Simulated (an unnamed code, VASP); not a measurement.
# InPt3 (Yixunite) in two plane-wave programs

Aim: how closely do two programs agree when they are given the same cell, functional and k mesh?

Program: the unnamed code. Level of theory: plane waves, with VASP 6.6.1 beside it; relaxation of cell and atoms at PBEsol. Results are calculated unless marked as measured.

### Step 1. The starting structure

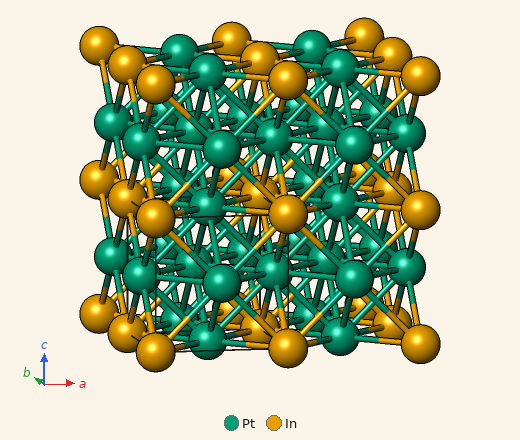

Start, viewed slightly off an axis; platinum teal, indium orange. 2×2×2 cells are drawn. Some periodic images of atoms are drawn too.

### Step 2. VASP: relaxation of cell and atoms, PBEsol

The relaxed volume is the usual yardstick between codes: its relative difference is about their pressure difference at one cell divided by the bulk modulus.

Lines of VASP's logs that name or quote its potential files are left out.

File INCAR:

```
SYSTEM = InPt3
PREC = Accurate
ENCUT = 520
EDIFF = 1E-07
NELM = 100
ISMEAR = 1
SIGMA = 0.15
LREAL = .FALSE.
ALGO = Normal
GGA = PS
NBANDS = 27
LASPH = .TRUE.
LORBIT = 11
LWAVE = .FALSE.
LCHARG = .FALSE.
KPAR = 4
IBRION = 2
NSW = 50
ISIF = 3
EDIFFG = -0.005
```

File POSCAR:

```
InPt3
1.0
    3.9921293257      0.0000000000      0.0000000000
    0.0000000000      3.9921293257      0.0000000000
    0.0000000000      0.0000000000      3.9921293257
Pt In
3 1
Direct
    0.5000000000      0.0000000000      0.5000000000
    0.0000000000      0.5000000000      0.5000000000
    0.5000000000      0.5000000000      0.0000000000
    0.0000000000      0.0000000000      0.0000000000
```

File KPOINTS:

```
Automatic mesh
0
Gamma
12 12 12
0 0 0
```

Potentials, in the order of the species: Pt and In_d (PBE family, release 64).

Started as:

```
mpirun -np 4 vasp_std
```

Numbers of over 12 decimals in the logs are rounded to 6 here.

The log of the run:

```text
[banner, memory and clock lines left out]
running    4 mpi-ranks, on    1 nodes
 distrk:  each k-point on    1 cores,    4 groups
 distr:  one band on    1 cores,    1 groups

 POSCAR found type information on POSCAR PtIn
 POSCAR found :  2 types and       4 ions
|                                                                             |
|               ----> ADVICE to this user running VASP <----                  |
|                                                                             |
|     You enforced a specific xc type in the INCAR file but a different       |
|     [... a line on the potential file left out ...]
|     I HOPE YOU KNOW WHAT YOU ARE DOING!                                     |
|                                                                             |

 LDA part: xc-table for (Slater+PW92), standard interpolation
 POSCAR, INCAR and KPOINTS ok, starting setup
 FFT: planning ... GRIDC
 FFT: planning ... GRID_SOFT
 FFT: planning ... GRID
 WAVECAR not read
 entering main loop
       N       E                     dE             d eps       ncg     rms          rms(c)
DAV:   1     0.391927665680E+03    0.39193E+03   -0.20530E+04  4560   0.192E+03
DAV:   2     0.941652858343E+01   -0.38251E+03   -0.36887E+03  4931   0.468E+02
DAV:   3    -0.254942079984E+02   -0.34911E+02   -0.33102E+02  5191   0.129E+02
DAV:   4    -0.267477452713E+02   -0.12535E+01   -0.12398E+01  5340   0.233E+01
DAV:   5    -0.267868429609E+02   -0.39098E-01   -0.39079E-01  6002   0.433E+00    0.186E+01
DAV:   6    -0.255071213838E+02    0.12797E+01   -0.41294E+00  4832   0.138E+01    0.899E+00
DAV:   7    -0.253868733844E+02    0.12025E+00   -0.19250E-01  6162   0.682E+00    0.433E+00
DAV:   8    -0.253642991638E+02    0.22574E-01   -0.49971E-02  6517   0.228E+00    0.506E-01
DAV:   9    -0.253626296439E+02    0.16695E-02   -0.79276E-03  6236   0.132E+00    0.177E-01
DAV:  10    -0.253626386480E+02   -0.90040E-05   -0.24518E-04  4923   0.125E-01    0.549E-02
DAV:  11    -0.253626386838E+02   -0.35815E-07   -0.12605E-05  5695   0.260E-02    0.157E-02
DAV:  12    -0.253626393648E+02   -0.68104E-06   -0.12794E-06  6046   0.941E-03    0.312E-03
DAV:  13    -0.253626394223E+02   -0.57465E-07   -0.13591E-07  3027   0.297E-03
   1 F= -.25362639E+02 E0= -.25361755E+02  d E =-.253626E+02
 curvature:   0.00 expect dE= 0.000E+00 dE for cont linesearch  0.000E+00
 trial: gam= 0.00000 g(F)=  0.000E+00 g(S)=  0.544E-07 ort = 0.000E+00 (trialstep = 0.100E+01)
 search vector abs. value=  0.545E-07
 reached required accuracy - stopping structural energy minimisation
```

Parts of OUTCAR (step 2):

```text
ion  position               nearest neighbor table
   1  0.500  0.000  0.500-   2 2.82   3 2.82   4 2.82   3 2.82   4 2.82   2 2.82   3 2.82   3 2.82
                             2 2.82   4 2.82   4 2.82   2 2.82
   2  0.000  0.500  0.500-   1 2.82   3 2.82   4 2.82   3 2.82   4 2.82   1 2.82   4 2.82   4 2.82
                             1 2.82   3 2.82   3 2.82   1 2.82
   3  0.500  0.500  0.000-   1 2.82   2 2.82   4 2.82   1 2.82   2 2.82   1 2.82   4 2.82   1 2.82
                             2 2.82   4 2.82   2 2.82   4 2.82
   4  0.000  0.000  0.000-   1 2.82   2 2.82   3 2.82   1 2.82   2 2.82   2 2.82   3 2.82   2 2.82
                             1 2.82   3 2.82   1 2.82   3 2.82

  LATTYP: Found a simple cubic cell.
 ALAT       =     3.9921293257

 Subroutine GETGRP returns: Found 48 space group operations
 (whereof 48 operations were pure point group operations)

The static configuration has the point symmetry O_h .

 Found     84 irreducible k-points:

   k-points           NKPTS =     84   k-points in BZ     NKDIM =     84   number of bands    NBANDS=     27

   dimension x,y,z NGX =    30 NGY =   30 NGZ =   30
   dimension x,y,z NGXF=    60 NGYF=   60 NGZF=   60

   ENCUT  =  520.0 eV  38.22 Ry    6.18 a.u.   7.42  7.42  7.42*2*pi/ulx,y,z

   NELECT =      43.0000    total number of electrons

 k-points in reciprocal lattice and weights: Automatic mesh
   0.00000000  0.00000000  0.00000000       0.001
   0.08333333  0.00000000  0.00000000       0.003
   0.16666667  0.00000000  0.00000000       0.003
   0.25000000  0.00000000  0.00000000       0.003
   0.33333333  0.00000000  0.00000000       0.003
   0.41666667  0.00000000  0.00000000       0.003
   0.50000000  0.00000000  0.00000000       0.002
   0.08333333  0.08333333  0.00000000       0.007
   0.16666667  0.08333333  0.00000000       0.014
[...]
0.50000000  0.50000000  0.41666667       0.003
   0.50000000  0.50000000  0.50000000       0.001

 average (electrostatic) potential at core
       1 -62.6281       2 -62.6281       3 -62.6281       4 -89.6504

 E-fermi :  10.9386

 k-point     1 :       0.0000    0.0000    0.0000
  band No.  band energies     occupation
    ...
     14       8.9281      2.00000
     15       8.9281      2.00000
     16      10.1340      2.00000
     17      10.1340      2.00000
     18      10.9738      0.61417
     19      11.2379     -0.01622
     20      11.2379     -0.01622
     21      11.2379     -0.01622
     22      11.4551     -0.00001
     23      11.4551     -0.00001
    ...

 k-point     2 :       0.0833    0.0000    0.0000
  band No.  band energies     occupation
    ...
     17      10.1289      2.00000
     18      10.7857      2.05403
     19      10.7857      2.05403
     20      10.8945      1.47474
     21      10.8982      1.43775
     22      11.4554     -0.00001
     23      12.0429     -0.00000
     24      12.0429     -0.00000
     25      16.7120      0.00000
     26      17.9597      0.00000
    ...

 k-point     3 :       0.1667    0.0000    0.0000
  band No.  band energies     occupation
    ...
     17      10.1063      2.00000
     18      10.2485      2.00000
     19      10.3005      2.00000
     20      10.3005      2.00000
     21      10.6835      2.03706
     22      11.4560     -0.00001
     23      12.8737     -0.00000
     24      12.8737     -0.00000
     25      16.3678      0.00000
     26      17.8747      0.00000
    ...

  Total       -0.0012267     -0.0012267     -0.0012267      0.0000000      0.0000000     -0.0000000
  in kB       -0.0308914     -0.0308914     -0.0308914      0.0000000      0.0000000     -0.0000000
  external PRESSURE =      -0.0308914 kB  Pullay stress =       0.0000000 kB

  energy-cutoff  :      520.00
  volume of cell :       63.62
      direct lattice vectors                 reciprocal lattice vectors
     3.992129326  0.000000000  0.000000000     0.250492887  0.000000000  0.000000000
     0.000000000  3.992129326  0.000000000     0.000000000  0.250492887  0.000000000
     0.000000000  0.000000000  3.992129326     0.000000000  0.000000000  0.250492887

 POSITION                                       TOTAL-FORCE (eV/Angst)
 -----------------------------------------------------------------------------------
      1.99606      0.00000      1.99606         0.000000      0.000000      0.000000
      0.00000      1.99606      1.99606         0.000000      0.000000      0.000000
      1.99606      1.99606      0.00000         0.000000      0.000000      0.000000
      0.00000      0.00000      0.00000         0.000000      0.000000      0.000000
 -----------------------------------------------------------------------------------
    total drift:                                0.000000      0.000000     -0.000000

  FREE ENERGIE OF THE ION-ELECTRON SYSTEM (eV)
  ---------------------------------------------------
  free  energy   TOTEN  =       -25.3626394223 eV

  energy  without entropy=      -25.3599866770  energy(sigma->0) =      -25.36175517

 reached required accuracy - stopping structural energy minimisation

 total charge
# of ion       s       p       d       tot
------------------------------------------
    1        0.622   0.569   8.109   9.301
    2        0.622   0.569   8.109   9.301
    3        0.622   0.569   8.109   9.301
    4        0.792   0.773   9.975  11.539
--------------------------------------------------
tot          2.657   2.481  34.303  39.441

[... 3 further parts left out ...]
```

CONTCAR:

```
InPt3
   1.00000000000000
     3.9921293257000001    0.0000000000000000    0.0000000000000000
     0.0000000000000000    3.9921293257000001    0.0000000000000000
     0.0000000000000000    0.0000000000000000    3.9921293257000001
  Pt              In
     3     1
Direct
     0.5000000000000000    0.0000000000000000    0.5000000000000000
     0.0000000000000000    0.5000000000000000    0.5000000000000000
     0.5000000000000000    0.5000000000000000    0.0000000000000000
     0.0000000000000000    0.0000000000000000    0.0000000000000000
```

### Step 3. The unnamed code: relaxation of cell and atoms, PBEsol

The unnamed code runs on its default PAW (the set named soft_2) files.

The same cell, functional, mesh and smearing now go to the unnamed code, which takes its cutoff from its data sets.

File input.yaml:

```yaml
crystal:
  lattice:
    - [3.9921293257, 0.0, 0.0]
    - [0.0, 3.9921293257, 0.0]
    - [0.0, 0.0, 3.9921293257]
  atoms:
    - { symbol: Pt, position: [0.5, 0.0, 0.5] }
    - { symbol: Pt, position: [0.0, 0.5, 0.5] }
    - { symbol: Pt, position: [0.5, 0.5, 0.0] }
    - { symbol: In, position: [0.0, 0.0, 0.0] }
hamiltonian:
  xc: pbesol
  pseudopotentials: { kind: paw }
kpoints:
  mp_grid: { grid: [12, 12, 12] }
scf:
  occupations: { method: methfessel_paxton, width: 0.15 }
relax:
  f_tol: 0.01
  max_steps: 60
  cell: { stress_tol: 0.05 }
output:
  forces: true
  stress: true
```

Started as:

```
dft run input.yaml --threads 4 --pin off --max-ram 9216MiB --backend cpu --events-out ev --progress --plain --runs-dir out
```

The log of the run:

```text
Engine: dft, aarch64-unknown-linux-gnu
Pseudopotentials: kind: paw
Pseudopotential: Pt, paw, valence charge 18, recommended cutoff 420 eV (normal), Pt.paw
Pseudopotential: In, paw, valence charge 13, recommended cutoff 420 eV (normal), In.paw
Functional definition: PBEsol
  exchange = pbesol_x
  correlation = pbesol_c
Crystal: 4 atoms, lattice volume = 63.623 Å³
Basis set: ecut = 420 eV, 1237 PW (Γ), exchange–correlation on 54×54×54 points (8 copies of the dense FFT grid, shifted against one another)
Bands: 41, of which v1, the nominal top of the filled ones, is band 34 counted from 1 (33 counted from 0)
Symmetry: 48 space group operations
Space group: Pm-3m (ITA 221), of the structure as read, at distance tolerance 4.0e-5 Å
k-points: 84 of 1728
Non-local potential: Pt, projectors of the file, l = 0: 3, l = 1: 2, l = 2: 2, l = 3: 1
Non-local potential: In, projectors of the file, l = 0: 2, l = 1: 2, l = 2: 2, l = 3: 2
PAW form: soft (Blöchl's): semilocal exchange-correlation on the pseudo side does not see the compensation charge
PAW frozen core: Pt, regenerated for the run's functional, and the local potential with it (the file was generated under x = pbe(κ = 0.804, μ = 0.219515), c = pbe(β = 0.066725))
PAW frozen core: In, regenerated for the run's functional, and the local potential with it (the file was generated under x = pbe(κ = 0.804, μ = 0.219515), c = pbe(β = 0.066725))
PAW one-centre angular grid: Pt, 590 points (default); XC on 64 Gauss nodes
PAW one-centre angular grid: In, 590 points (default); XC on 64 Gauss nodes
Initial density: superposition of atomic densities (neutral atoms: chi_scale 0, normalization atom), corrected by the library's trained network
Initial wavefunctions: pseudopotential atomic-orbital guess
Functional: x = pbesol(κ = 0.804, μ = 0.123457), c = pbesol(β = 0.046)
SCF iter   1: F=—  HF=-42678.373405 eV  |F-HF|=—  |Δ(HF+E_count)|=         —  Δρ=9.92e-3  dr2=6.90e-2  ethr=1.77e-3  ⟨swp⟩=5.9  Hψ=12288  notcnv=0  defer=9
preconditioner: auto → Kerker (q_TF=auto, 2.752 Å⁻¹)  [metal: Δε(μ)=0.015 eV  Ē_g=11.613 eV  σ=0.150 eV  W_gap=0.08  n_scr=26 (ndim 8)  ℏωp=30.5 eV  f_vac=0.000  D(μ)=3.52/eV (n_scr^D=32)]
SCF iter   2: F=—  HF=-42678.362055 eV  |F-HF|=—  |Δ(HF+E_count)|=   1.14e-2  S|Δr|=    0.00e0  Δρ=4.83e-3  dr2=1.84e-2  ethr=1.03e-4  ⟨swp⟩=1.3  Hψ=4490  notcnv=0  defer=9
SCF iter   3: F=—  HF=-42678.357679 eV  |F-HF|=—  |Δ(HF+E_count)|=   4.38e-3  S|Δr|=    0.00e0  Δρ=8.30e-4  dr2=5.57e-4  ethr=2.75e-5  ⟨swp⟩=2.0  Hψ=4361  notcnv=0  defer=9
SCF iter   4: F=—  HF=-42678.357544 eV  |F-HF|=—  |Δ(HF+E_count)|=   1.34e-4  S|Δr|=    0.00e0  Δρ=1.68e-4  dr2=4.13e-5  ethr=8.32e-7  ⟨swp⟩=2.6  Hψ=4705  notcnv=0  defer=9
SCF iter   5: F=—  HF=-42678.357554 eV  |F-HF|=—  |Δ(HF+E_count)|=   9.36e-6  S|Δr|=    0.00e0  Δρ=5.45e-5  dr2=1.79e-6  ethr=6.16e-8  ⟨swp⟩=2.2  Hψ=4686  notcnv=0  defer=9
SCF iter   6: F=—  HF=-42678.357553 eV  |F-HF|=—  |Δ(HF+E_count)|=   6.53e-7  S|Δr|=    0.00e0  Δρ=1.52e-5  dr2=1.86e-7  ethr=2.67e-9  ⟨swp⟩=2.0  Hψ=4504  notcnv=0  defer=9
SCF iter   7: F=-42678.357553 eV  HF=-42678.357553 eV  |F-HF|=3.32e-9  |Δ(HF+E_count)|=   5.00e-8  S|Δr|=    0.00e0  Δρ=4.21e-6  dr2=9.41e-9  ethr=1.49e-10  ⟨swp⟩=4.0  Hψ=10783  notcnv=0
SCF 1 converged in 7 iterations: F = -42678.357553 eV  dr2 = 9.41e-9
  greatest PAW one-centre occupation: 1.000 electrons in one spin orbital (limit 2), on the Pt atom at site 1 (counted from 0), in its partial waves of l = 0
relax step   1: F+E_penalty+E_count = -42678.35755286 eV  Δ(F+E_penalty+E_count) = +0.000e0 eV  max|allowed force component| = 6.469e-29 eV/Å  Δτ_max = 0.0000 Å  P = +0.121 GPa  Ω = 63.623 Å³  (7 SCF iters, dr2 threshold 1.00e-7 eV, accepted)
[...]
relax step   2: F+E_penalty+E_count = -42678.35745706 eV  Δ(F+E_penalty+E_count) = +9.580e-5 eV  max|allowed force component| = 9.203e-30 eV/Å  Δτ_max = 0.0000 Å  P = -0.256 GPa  Ω = 63.729 Å³  energy of the carried Pulay correction = -5.093e-5 eV  (4 SCF iters, dr2 threshold 3.68e-8 eV, rejected (line search))
[...]
relax step   3: F+E_penalty+E_count = -42678.35754932 eV  Δ(F+E_penalty+E_count) = +3.536e-6 eV  max|allowed force component| = 1.236e-29 eV/Å  Δτ_max = 0.0000 Å  P = -0.000 GPa  Ω = 63.657 Å³  energy of the carried Pulay correction = -1.634e-5 eV  (6 SCF iters, accepted)
[...]
relax step   4: F+E_penalty+E_count = -42678.35757845 eV  Δ(F+E_penalty+E_count) = -2.913e-5 eV  max|allowed force component| = 1.578e-29 eV/Å  Δτ_max = 0.0000 Å  P = -0.001 GPa  Ω = 63.657 Å³  stress off target by 7.68e-4 GPa  SCF on the basis re-selected at this cell (its energy is not comparable with the rows above)  (3 SCF iters)
basis re-selected at this cell: Δ(F+E_penalty+E_count) = -2.913e-5 eV, ΔP = -0.000 GPa vs the last step (what re-selecting the basis moved, of the pressure what is left beyond the Pulay correction that the steps carried, after the strain that the cell walked since its last selection, with what the two solves' SCF thresholds leave and, on support functions, any second-order correction that the steps lacked; it is no m [...]
SCF converged after 3 iterations
Stability not checked: this state was not tested for a lower state beside it, because cold or Methfessel-Paxton smearing, or corrected tetrahedra, fill the levels in a way that the test cannot read (fill_not_monotonic; see scf.lower_state_search)
Free energy (F): -42678.357578 eV
Harris-Foulkes:  -42678.357578 eV  (|F-HF|=2.18e-11)
Internal energy: -42678.354911 eV  (E = F + TS)
E sigma→0 (E₀):  -42678.356912 eV
Entropy (-TS):   -0.002667 eV (-0.667 meV/atom)
Fermi energy:    20.671956 eV
--- Per-component energies (eV) ---
  E_band       = -402.706007
  E_kinetic    = 2162.484869
  E_local      = -5514.441208  (includes V_loc(G=0)·N_el)
  E_nonlocal   = 978.762756
  E_hartree    = 2079.962330
  E_xc         = -996.196321
  E_vxc        = -1009.550342  (∫ρ·V_xc dr)
  E_paw        = -32035.757171  (= ΣΔE_a)
  E_vpaw       = -1179.887293  (= ΣTr[D̂ρ^β])
  E_aug_tail   = 0.000594  (compensation charges beyond the density's cutoff)
  E_ewald      = -9354.267606
  E_core_change = 1.096846  (= ΣΔE_core)
  E_smearing   = -0.002667  (= −TS)
  E_closure    = -0.000000  (closes the sum)
  Σ components = -42678.357578   (vs F -42678.357578, Δ=0.00e0)
--- Forces (eV/Å), atoms counted from 1 ---
  atom   1  Pt     0.00000000    -0.00000000    -0.00000000
  atom   2  Pt     0.00000000     0.00000000     0.00000000
  atom   3  Pt    -0.00000000     0.00000000    -0.00000000
  atom   4  In     0.00000000    -0.00000000     0.00000000
  max |Σ_I F_I| component: 1.68e-29 eV/Å
--- Stress (GPa, compression-positive) ---
       -0.000768       0.000000       0.000000
        0.000000      -0.000768       0.000000
        0.000000       0.000000      -0.000768
  P = ⅓ Tr σ = -0.0008 GPa (-0.008 kbar)
--- Relaxed structure (3 steps of the walk, 2 accepted, 1 SCFs on fresh bases) ---
  F+E_penalty+E_count = -42678.35757845 eV   max|allowed force component| = 1.578e-29 eV/Å   (the final SCF, on the basis selected at the relaxed cell)
  cell:  # Å, volume = 63.6569 Å³
    - [3.992838, 0, 0]
    - [0.0, 3.992838, 0.0]
    - [0, 0.0, 3.992838]
  atoms:
    - { symbol: Pt, position: [0.5, 0, 0.5] }
    - { symbol: Pt, position: [0, 0.5, 0.5] }
    - { symbol: Pt, position: [0.5, 0.5, 0] }
    - { symbol: In, position: [0, 0, 0] }
```

Run time: 9.4 s. Hardware: 4 threads of Arm Neoverse V1, shared host; peak memory 0.47 GiB; 36 s of CPU time.

### Step 4. Side by side

Known differences besides the PAW data sets themselves: both relaxations stop at a tolerance, which leaves soft axes loose, and VASP keeps its plane-wave basis; the data sets hold 67 valence electrons in the unnamed code (default PAW (the set named soft_2) files) and 43 in VASP; the cutoff is 420 eV in the unnamed code and 520 eV in VASP; the unnamed code makes its cores anew for this functional, VASP keeps those of its PBE data sets; the unnamed code adds a Pulay correction to the stress that steers its cell, VASP none. Total energies have different zeros and are not compared.

The two programs side by side:

| quantity | unnamed code | VASP | difference |
| --- | --- | --- | --- |
| volume (Å³) | 63.66 | 63.62 | +0.05 % |
| edge a after relaxation, in the typed setting (Å) | 3.993 | 3.992 | +0.02 % |

The walks stopped with 0.00 GPa left in the unnamed code and 0.00 GPa in VASP; each walk ends within a tolerance, so the volume difference is uncertain by about these residues over the bulk modulus, most in soft cells.

### Step 5. Summary of results

```
difference in volume (relaxation of cell and atoms, PBEsol) : 0.053 %
```

**Reading.** The difference in volume is 0.053 % (relaxation of cell and atoms, PBEsol), within the 1.2 % picked in this series as the mark of a large difference, as far as the stopping tolerances let one tell. Differences of this kind measure data sets and numerical settings, not the functional's error against experiment.

[Lines on the potential files, build, host, timing and source positions are cut from VASP's logs without a mark.]

[Logs are printed without paths, hosts, clocks, repeated set-up lines and the standing remarks that a program may print on its own settings, such as how far it seeks lower states.]

[Hosts, paths, dates, database ids (printed as entryN), source tags and the programs' standing remarks are cut or masked in the printed files.]
